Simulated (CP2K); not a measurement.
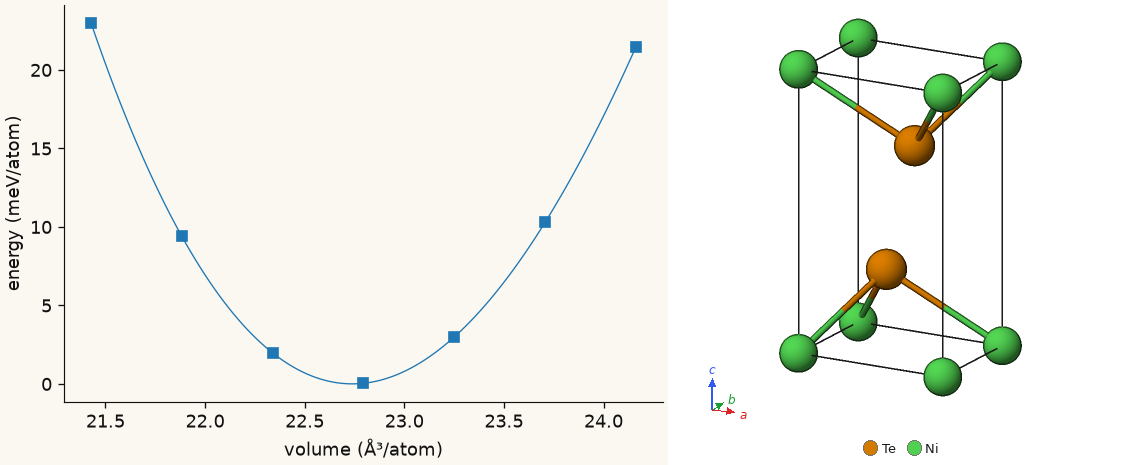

The figure shows the energy against volume for NiTe₂, space group P-3m1 (No. 164). The conventional cell is drawn beside the plot.

Structure:
```xyz
3
Lattice="3.8610 0.0000 0.0000 -1.9305 3.3437 0.0000 0.0000 0.0000 5.2970" Properties=species:S:1:pos:R:3 pbc="T T T"
Te    1.9305    1.1146    3.9727
Te    0.0000    2.2291    1.3242
Ni    0.0000    0.0000    0.0000
```

Method: DFT in Gaussian orbitals with a plane-wave density, collinear spins; energies at scaled volumes of the given cell, shape and fractions fixed, counted from the fit's minimum, third-order Birch-Murnaghan fit (CP2K 2026.2). Level: PBEsol, collinear spin.

- k mesh: 8×8×5
- occupations: Fermi–Dirac
- smearing width: 0.05 eV
- potentials: GTH PBE with UZH TZVP basis (short range sets on d metals)
- density cutoff: 8163 eV
- program settings: ngrids 5, basis sets Te TZVP-MOLOPT-PBE-GTH-q6, basis sets Ni TZVP-MOLOPT-SR-GTH-q18, cutoff ry 600 Ry, rel cutoff ry 60 Ry

From this curve and the settings, what does the calculation give for the pressure at the same points?

The pressure falls from 5.95 GPa at volume 21.43 Å³/atom to −4.56 GPa at 24.16 Å³/atom, and changes sign near 22.74 Å³/atom.

```csv
volume (Å³/atom),pressure (GPa)
21.43,5.95
21.88,3.65
22.34,1.61
22.80,-0.21
23.25,-1.83
23.71,-3.27
24.16,-4.56
```

Limits of the calculation: shape and atomic fractions are frozen while scaling, which makes layered, chain and framework solids too stiff.

Time and hardware: the PBEsol equation of state behind this (3 atoms in its input) took 4 min (wall time) on one thread of Arm Neoverse V2. The host was shared with other jobs, which can slow a run.
